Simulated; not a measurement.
# Structure of Ca₂PN₃

Ca₂PN₃ in the orthorhombic space group Cmce, with a = 5.176 Å, b = 10.256 Å and c = 11.185 Å. The picture shows the structure after relaxing cell and atoms with PBEsol.

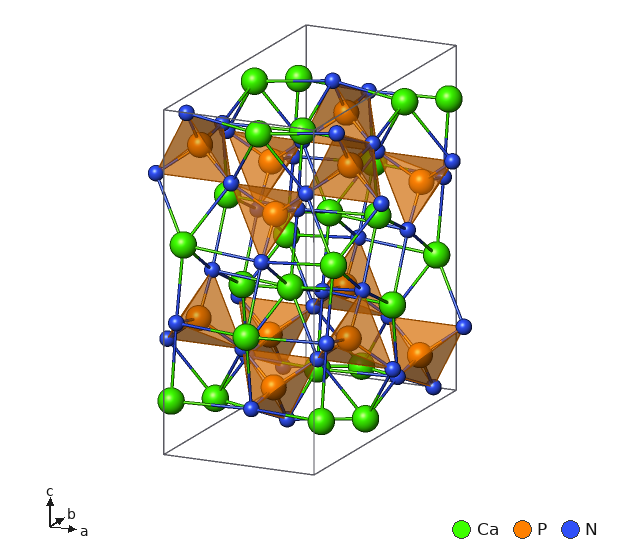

The P atoms sit inside the shaded polyhedra. Thin lines mark the conventional cell. Atoms beyond the cell are drawn where they complete the neighbours of those inside.

Of the 16 Ca atoms in the cell, 8 have seven N neighbours, five at 2.43–2.49 Å and two at 2.61 Å. The other 8 have five N neighbours, three at 2.41–2.46 Å and two at 2.61 Å. Around each P lie four N, at the corners of a distorted tetrahedron, 1.63–1.68 Å away. The PN₄ tetrahedra share corners with one another. Taken together, the bonds run through the whole crystal in three dimensions.

The conventional cell holds 8 formula units in 593.7 Å³, which makes a density of 3.43 g/cm³. Whether Ca₂PN₃ takes this structure at room conditions isn't tested here.

The run (cell relaxation, PBEsol, Ca2PN3, 24 atoms, k-mesh 6×6×3, cutoff 420 eV) took 2.2 min on 4 threads of Arm Neoverse V2, shared host.
